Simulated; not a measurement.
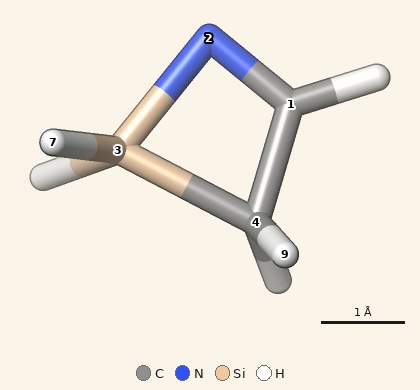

Fig. 1: The input geometry (stick view, seen at a tilt; atoms are numbered from 1 in the order of the input).

C$_{2}$H$_{5}$NSi: single-point calculation

C$_{2}$H$_{5}$NSi, computed with RHF-CCSD(T), frozen core/def2-TZVPP.

The geometry is a minimum found at another level. The geometry comes from this level: PBE0-D4/def2-TZVP.

**What the program printed**
```
Functional definition: HF
  name "HF"
  cite "Fock, Z. Phys. 61, 126 (1930) doi:10.1007/BF01340294"
  parent pbe
  exchange = exact_x
  correlation = 0
1201 factors; integrals over basis functions are off by at most 1.0e-3 eV
mean field evaluation 1: about -11480.9759 eV, gradient 3.7e1 eV
mean field evaluation 2: about -11481.2526 eV, gradient 3.7e1 eV
mean field evaluation 4: about -11484.7878 eV, gradient 4.5e0 eV
mean field evaluation 8: about -11484.8683 eV, gradient 3.5e-1 eV
mean field evaluation 16: about -11484.8695 eV, gradient 1.9e-6 eV
mean field -11484.86952820 eV, -422.0611704373 hartree, gradient 1.9e-6 eV, S^2 0.000000; 0 other end points of the search recorded, 0 dependent functions left out
8 core orbitals not correlated: weight in the atoms' cores, before any rotation towards them, 1.000 or more for the frozen orbitals, at most 0.000 for the correlated occupied ones
reference -11484.86952820 eV, -422.0611704373 hartree; 11, 11 occupied and 186, 186 virtual orbitals, 1201 factors
second order -17.43479280 eV of doubles, -0.00000000 eV of singles
cycle   1  -17.72889298 eV  change   -2.9e-1 eV  update   9.6e-2
cycle   2  -18.23438933 eV  change   -5.1e-1 eV  update   2.9e-2
cycle   3  -18.33159465 eV  change   -9.7e-2 eV  update   1.4e-2
cycle   4  -18.32406039 eV  change    7.5e-3 eV  update   3.7e-3
cycle   5  -18.32514434 eV  change   -1.1e-3 eV  update   1.7e-3
cycle   6  -18.32540724 eV  change   -2.6e-4 eV  update   4.5e-4
cycle   7  -18.32523621 eV  change    1.7e-4 eV  update   1.7e-4
cycle   8  -18.32524635 eV  change   -1.0e-5 eV  update   6.6e-5
cycle   9  -18.32525519 eV  change   -8.8e-6 eV  update   2.3e-5
perturbative correction -0.84317464 eV, -0.0309860965 hartree
Total energy: -11504.03795804 eV, -422.7655972408 hartree
```

This output came from the following input.

**Input**
```yaml
crystal:
  periodic: [false, false, false]
  atoms:
    - {symbol: C, position_ang: [0.236111, -0.881373, -0.757574]}
    - {symbol: N, position_ang: [0.664696, 0.169588, -1.354651]}
    - {symbol: Si, position_ang: [0.136512, 1.139531, 0.045328]}
    - {symbol: C, position_ang: [-0.368183, -0.591868, 0.604987]}
    - {symbol: H, position_ang: [0.307054, -1.882955, -1.201828]}
    - {symbol: H, position_ang: [-0.941896, 2.121021, -0.242280]}
    - {symbol: H, position_ang: [1.230417, 1.820485, 0.786076]}
    - {symbol: H, position_ang: [-1.429400, -0.836963, 0.683265]}
    - {symbol: H, position_ang: [0.164691, -1.057456, 1.436667]}
basis:
  gaussian: {orbitals: def2-TZVPP}
correlation: {method: ccsd_t}
```

Command:
```bash
dft run in.yaml --threads 2 --pin off --events-out ev --progress --plain --max-ram 4352MiB
```

**Key numbers**

- outcome: converged
- total energy: −11504.0380 eV
- mean-field energy: −11484.8695 eV
- CCSD correlation: −18.3253 eV
- (T) correction: −0.8432 eV
- T1 diagnostic: 0.012
- SCF solution under orbital rotations: stable
- hardware: 2 threads of Arm Neoverse V2, 23 GiB of memory available, shared host
- wall time: 50 s (CPU time 99 s)
- peak memory: 2.6 GiB
